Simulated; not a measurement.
# O_i (6-fold void) (+1) in a 96-atom cell of ZrO2 (P2_1/c), part 2 of 2

Wanted: the geometry of O_i (6-fold void) at charge +1 in ZrO2 (P2_1/c), and the states that it brings. We take a cell of 96 host atoms with 1 O put in.

Plane-wave PAW DFT, r2SCAN; relaxation and single points of a defect supercell at fixed charge in a uniform background.

So far. Step 2 (Relaxation, r2SCAN): Among the atoms that came to bonding distance: O54–O97 1.39 Å (from 2.03).

## 3. Levels and charges at this geometry

Level of this step: plane-wave PAW DFT, r2SCAN; single point of a charged defect supercell on the structure relaxed with r2SCAN; PAW set soft_1.

Defect states can disperse in a cell of this size, so the energy is taken again at a 2×2×2 shifted mesh, on the relaxed structure. This run also reports how far each state near the gap is spread, and the spin density at the nuclei.

The sampling is now a 2×2×2 shifted mesh.

qp1_M1.point/input.yaml reads:

```yaml
crystal:
  checkpoint: "../qp1_M1.relax.run"
  host: checkpoint
total_charge: 1
basis:
  ecutwfc: 500
  xc_grid: 2
hamiltonian:
  xc: r2scan
  pseudopotentials: { kind: paw, paw: { folder: soft_1 } }
kpoints:
  mp_grid: { grid: [2, 2, 2], shift: [0.5, 0.5, 0.5] }
magnetization:
  spin_polarized: true
  initial_magnetization: 1
  spin_locking: { lock_magnetization: hard }
scf:
  occupations: { method: fermi_dirac, width: 0.01 }
  max_iter: 80
output:
  forces: true
  eigenvalues: true
  charged_corrections:
    epsilon: [[5.41, 0.0, 0.17], [0.0, 5.46, 0.0], [0.17, 0.0, 5.06]]
    static_epsilon: [[24.57, 0.0, 1.56], [0.0, 22.75, 0.0], [1.56, 0.0, 17.9]]
    defect_position: [0.435378, 0.017799, 0.233722]
  eigenstates: { localisation: true }
  populations: true
  efg: {}
checkpoint:
  read: "../qp1_M1.relax.run"
  write: "../qp1_M1.point.run"
  compress: false
  write_wavefunctions: false
  write_every: 100000
```

Run with:

```bash
$ dft run input.yaml --threads 6 --pin off --max-ram 37683MiB --backend cuda --events-out ev --progress --plain --runs-dir out
```

Numbers of over 12 decimals in the logs are rounded to 6 here.

The log of the run:

```text
[...]
crystal.checkpoint: the structure is that of <dir>, a `relax` run, at its step 14: its result, under r2scan at a charge of 1 e; 97 atoms read, 0 with a starting moment; crystal.structure_sha256 for this input is
Zr: output.efg is read without spin–orbit coupling, which moves field gradients at and beside such atoms by some per cent and up to a factor of two; PAW files take it under magnetization.noncollinear and magnetization.spin_orbit
[...]
concurrent solve slots: 4 of 6 are kept, ahead of what memory takes: no pass of the eigensolver takes more rounds on 4
[...]
GPU FFT provider: cuFFT
GPU libraries: cuBLAS 13.8.2, cuFFT 12.4.0, cuSOLVER 12.3.4
Crystal: 97 atoms, lattice volume = 1132.759 Å³
Basis set: ecut = 500 eV, 28759 PW (Γ), exchange–correlation on 160×160×160 points (8 copies of the dense FFT grid, shifted against one another)
Bands: 484, of which v1, the nominal top of the filled ones, is band 387 counted from 1 (386 counted from 0)
Symmetry: 1 space group operations
[...]
k-points: 4 of 8 (time reversal used)
[...]
Stability of the state it starts from, as read at its close in the collinear treatment: not read, because the mixer in use, unlike msr1, does not test its closes by its own steps (another_mixer); its run was given moments
Starting moments: Σ|m| = 1 μB on 97 of 97 sites; this step starts from the density that it was given
[...]
GPU buffer pool allocated for 512000 grid points (all kernels)
[...]
SCF iter   6: F=-171399.355197 eV  HF=-171399.355197 eV  |F-HF|=1.18e-8  |Δ(HF+E_count)|=   6.20e-8  Δρ=1.36e-6 (↑1.28e-6 ↓1.36e-6)  dr2=5.87e-8  dr2_τ=1.06e-9  dr2_m=4.12e-10  M=1.000 μB ∫|m|=1.193 μB  ethr=1.29e-11  ⟨swp⟩=4.2  Hψ=10962  notcnv=0
SCF 1 converged in 6 iterations: F = -171399.355197 eV  dr2 = 5.87e-8
[...]
this state was not tested for a lower state beside it, because the mixer in use, unlike msr1, does not test its closes by its own steps (another_mixer; see scf.mixing.algorithm and scf.lower_state_search)
SCF converged after 6 iterations
Magnetization: 1.0000 μB (387.0000 up, 386.0000 down)
Absolute magnetization: 1.1940 μB (∫|ρ↑−ρ↓|, with the PAW one-centre terms)
[...]
Per-site moments (μB) at R_I (Å): [(0.000392261, 0.850391), (-0.00102895, 0.842599), (-8.478771147159393e-5, 0.839598), [... 94 left out ...]
Free energy (F): -171399.355197 eV
[...]
Internal energy: -171399.355197 eV  (E = F + TS)
E sigma→0 (E₀):  -171399.355197 eV
Fermi energy:    10.720272 (↑ 12.223553, ↓ 10.692686) eV
[...]
--- Forces (eV/Å), atoms counted from 1 ---
  atom   1  Zr     0.00491527     0.00263837    -0.00071019
  atom   2  Zr    -0.01219041    -0.00518628     0.00387410
  [... 6 atoms left out ...]
  atom   9  O      0.00181090     0.00441801    -0.00642632
  [... 15 atoms left out ...]
  atom  25  Zr     0.00582832    -0.01021419    -0.01012467
  atom  26  Zr     0.00314619     0.00089935     0.00316465
  [... 5 atoms left out ...]
  atom  32  O     -0.00198846    -0.00151720     0.00751640
  [... 2 atoms left out ...]
  atom  35  O     -0.01134400     0.00432990     0.00369129
  atom  36  O      0.00357360    -0.00301085     0.00492455
  [... 15 atoms left out ...]
  atom  52  Zr    -0.00380955    -0.00485093     0.00471113
  atom  53  O     -0.00022718     0.00552652     0.00361148
  atom  54  O      0.02041728    -0.00180881    -0.00694892
  [... 42 atoms left out ...]
  atom  97  O     -0.01128793     0.00499087     0.00232475
  max |Σ_I F_I| component: 2.99e-3 eV/Å
--- PAW observables at the nuclei: V_zz in 10²¹ V/m², potentials from the cell's mean, atoms counted from 1 ---
  [... 16 lines on atoms farther from the defect left out ...]
  atom   9  O  V_zz =    +1.471102   η = 0.1931   by run symmetry: allowed
            electrostatic potential = -627.486967 V   contact ρ = 2155.111649 e/Å³   contact ρ_s (e/Å³): all electrons -0.008357, valence -0.008836
  [... 30 lines on atoms farther from the defect left out ...]
  atom  25  Zr V_zz =    +6.703331   η = 0.1837   by run symmetry: allowed
[...]
atom  26  Zr V_zz =    +2.754887   η = 0.5659   by run symmetry: allowed
[...]
atom  32  O  V_zz =    +1.406242   η = 0.6314   by run symmetry: allowed
[...]
atom  35  O  V_zz =    +1.251685   η = 0.4131   by run symmetry: allowed
[...]
atom  36  O  V_zz =    +3.669842   η = 0.4308   by run symmetry: allowed
[...]
atom  52  Zr V_zz =    -7.296382   η = 0.8936   by run symmetry: allowed
[...]
atom  53  O  V_zz =    -1.870976   η = 0.6933   by run symmetry: allowed
[...]
atom  54  O  V_zz =   +24.967601   η = 0.2250   by run symmetry: allowed
[...]
atom  97  O  V_zz =   +24.177857   η = 0.7762   by run symmetry: allowed
[...]
F Makov-Payne    = n/a  (the rows are of the electrons' constant alone; dft place-levels tells what screens the charge)
[...]
--- Band table (eV; the first three rows and the last of 8) ---
[...]
[... further k-points left out ...]
--- Löwdin populations: 97 sites ---
  site symbol       q [e]    m [muB]
     0     Zr     10.4334     0.0004
     1     Zr     10.4719    -0.0031
  [... 6 atoms left out ...]
     8      O      6.7426    -0.0001
  [... 15 atoms left out ...]
    24     Zr     10.4384    -0.0088
    25     Zr     10.4307    -0.0058
  [... 5 atoms left out ...]
    31      O      6.7474    -0.0002
  [... 2 atoms left out ...]
    34      O      6.6971     0.0019
    35      O      6.6429     0.2177
  [... 15 atoms left out ...]
    51     Zr     10.4733    -0.0250
    52      O      6.6651     0.1263
    53      O      6.3044     0.1460
  [... 42 atoms left out ...]
    96      O      6.1556     0.5028
  spilling = 0.004116 (of n_electrons = 773.000000)
```

Elapsed: 30 s, on 1 × NVIDIA H100 80GB HBM3 with 6 threads of AMD EPYC 7R13 (Zen 3), shared host; peak memory 4 GiB.

Under r2SCAN at a 2×2×2 shifted mesh the largest force component on this structure is 0.02 eV/Å.

From eigenstates.tsv, first k-point; energies on the run's zero. The participation number counts the atoms that a state is spread over, of 97; bands count from 0.

| spin | band | energy (eV) | occupation | participation | largest share on | share |
| --- | --- | --- | --- | --- | --- | --- |
| down | 380 | 9.677 | 1.00 | 56.0 | O96 | 0.04 |
| down | 381 | 9.722 | 1.00 | 39.4 | O47 | 0.06 |
| down | 382 | 9.762 | 1.00 | 55.6 | O71 | 0.03 |
| down | 383 | 9.804 | 1.00 | 42.5 | O23 | 0.04 |
| down | 384 | 9.993 | 1.00 | 33.2 | O11 | 0.06 |
| down | 385 | 10.012 | 1.00 | 34.6 | O96 | 0.05 |
| down | 386 | 11.372 | 0.00 | 4.0 | O97 | 0.43 |
| down | 387 | 14.409 | 0.00 | 53.7 | Zr2 | 0.06 |
| down | 388 | 14.494 | 0.00 | 55.7 | Zr2 | 0.05 |
| down | 389 | 14.550 | 0.00 | 53.9 | Zr52 | 0.05 |
| down | 390 | 14.687 | 0.00 | 49.8 | Zr51 | 0.05 |
| up | 381 | 9.689 | 1.00 | 41.7 | O48 | 0.05 |
| up | 382 | 9.751 | 1.00 | 57.1 | O23 | 0.05 |
| up | 383 | 9.777 | 1.00 | 37.5 | O83 | 0.05 |
| up | 384 | 9.893 | 1.00 | 21.1 | O11 | 0.10 |
| up | 385 | 10.005 | 1.00 | 19.9 | O96 | 0.07 |
| up | 386 | 10.077 | 1.00 | 15.0 | O36 | 0.13 |
| up | 387 | 14.401 | 0.00 | 50.2 | Zr2 | 0.07 |
| up | 388 | 14.488 | 0.00 | 55.1 | Zr2 | 0.05 |
| up | 389 | 14.547 | 0.00 | 53.2 | Zr52 | 0.05 |
| up | 390 | 14.675 | 0.00 | 48.4 | Zr51 | 0.05 |
| up | 391 | 14.738 | 0.00 | 51.9 | Zr75 | 0.04 |

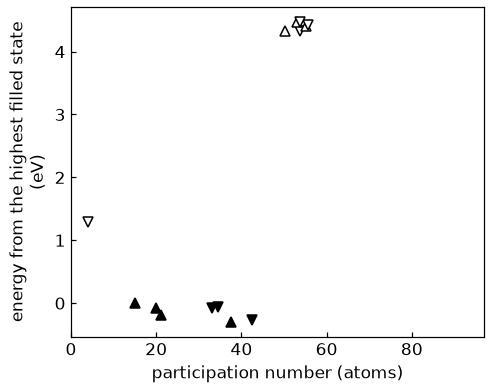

States next to the filling edge at the first k-point: energy against spread. Filled marks are occupied, open marks empty; triangles up and down are the spins.

Under r2SCAN at the first k-point of a 2×2×2 shifted mesh, the highest filled state is spin up, spread over 15 of 97 atoms, and the lowest empty one, 1.29 eV above it, is spin down, spread over 4 of 97 atoms.

Löwdin populations of the atoms near the centre, and their excess over far atoms of the same element, which can also hold differences between inequivalent host sites (the log counts sites from 0):

| atom | distance from the centre (Å) | electrons | excess |
| --- | --- | --- | --- |
| O97 | 0.76 | 6.156 | -0.563 |
| O54 | 1.90 | 6.304 | -0.414 |
| Zr25 | 1.99 | 10.438 | 0.001 |
| O9 | 2.12 | 6.743 | 0.024 |
| O35 | 2.17 | 6.697 | -0.021 |
| O36 | 2.31 | 6.643 | -0.076 |
| O53 | 2.36 | 6.665 | -0.053 |
| O32 | 2.59 | 6.747 | 0.029 |

The largest moments in the atoms' spheres: O97 0.36, O36 0.20, O53 0.12, O54 0.10, O47 0.02, O65 0.01 μB.

Isotropic hyperfine couplings from the contact spin densities (Fermi contact term with core polarisation, no dipolar part), the largest:

| atom | isotope | distance from the centre (Å) | contact spin density (e/Å³) | A (MHz) |
| --- | --- | --- | --- | --- |
| O97 | 17O | 0.76 | 0.607 | -54.5 |
| O36 | 17O | 2.31 | 0.355 | -31.8 |
| O53 | 17O | 2.36 | 0.256 | -23.0 |
| O54 | 17O | 1.90 | 0.234 | -21.0 |
| Zr52 | 91Zr | 2.81 | -0.162 | 10.0 |
| Zr51 | 91Zr | 3.27 | 0.0954 | -5.9 |
| Zr26 | 91Zr | 2.84 | -0.0640 | 4.0 |
| O47 | 17O | 4.84 | 0.0416 | -3.7 |
| Zr25 | 91Zr | 1.99 | -0.0568 | 3.5 |
| Zr37 | 91Zr | 3.62 | -0.0528 | 3.3 |

From the caveats of place-levels on the r2SCAN run of this state at a 2×2×2 shifted mesh, each cut to its opening words:

- charge +1 (1 μB): its displacements don't fall off away from the defect: farther atoms stand 0.026 Å off the host's places
- charge +1 (1 μB): flagged: stability check not made

## 4. Outcome

- charge: +1
- total moment: 1.00 μB, locked in the input
- energy gained in the first finished relaxation of this state as set up: 5.00 eV, from the start as set up
- largest displacement from the places given at the start: 0.76 Å
- neighbours of O97: O 1.39, Zr 2.18, O 2.25, O 2.32, O 2.50, Zr 2.56 Å
- correction by place-levels, image charge and alignment (r2SCAN): 0.17 eV
- highest filled state at the first k-point: spin up, spread over 15 of 97 atoms
- lowest empty state at the first k-point: 1.29 eV above it, spin down, spread over 4 of 97 atoms
- largest moment in an atom's sphere: 0.36 μB on O97
- largest contact hyperfine coupling: -55 MHz (17O, O97)

**Reading.** At charge +1 the cell relaxes by 5.00 eV from its start (a figure that depends in part on that start) in its first finished relaxation; after the last one (r2SCAN) atoms stand up to 0.76 Å from the places given at the start; at the first k-point the highest filled state is spread over 15 of 97 atoms and the lowest empty one lies 1.29 eV above it. place-levels (r2SCAN) holds charge +1 at 1 μB, and puts (+1/0) at 0.36 eV above the valence top, with a gap of 4.16 eV. The energy fell by 5.001 eV from the randomly displaced start; against the sites as typed, O97 ends farthest off, by 0.76 Å, once the mean shift is taken out. O97 ends 0.76 Å from where it was put, so the defect's name tells the start alone. Against a neutral run at the same places, place-levels reads the difference in charge as narrow (1.17 Å where it is widest against the cell, wide from 1.82 Å); the carrier so read can be that of either run. Limits: r2SCAN makes the gap too small and tends to spread out bound carriers.

[Logs are printed without paths, hosts, clocks, repeated set-up lines and the standing remarks that a program may print on its own settings, such as how far it seeks lower states.]

[Hosts, paths, dates, database ids (printed as entryN), source tags and the programs' standing remarks are cut or masked in the printed files.]

[A defect's name tells the site on which it was built; relaxed atoms can leave that site.]

[For some hosts the program warned that the k-mesh of the response run may be too coarse for force constants and the static dielectric constant; such warnings are not shown here.]
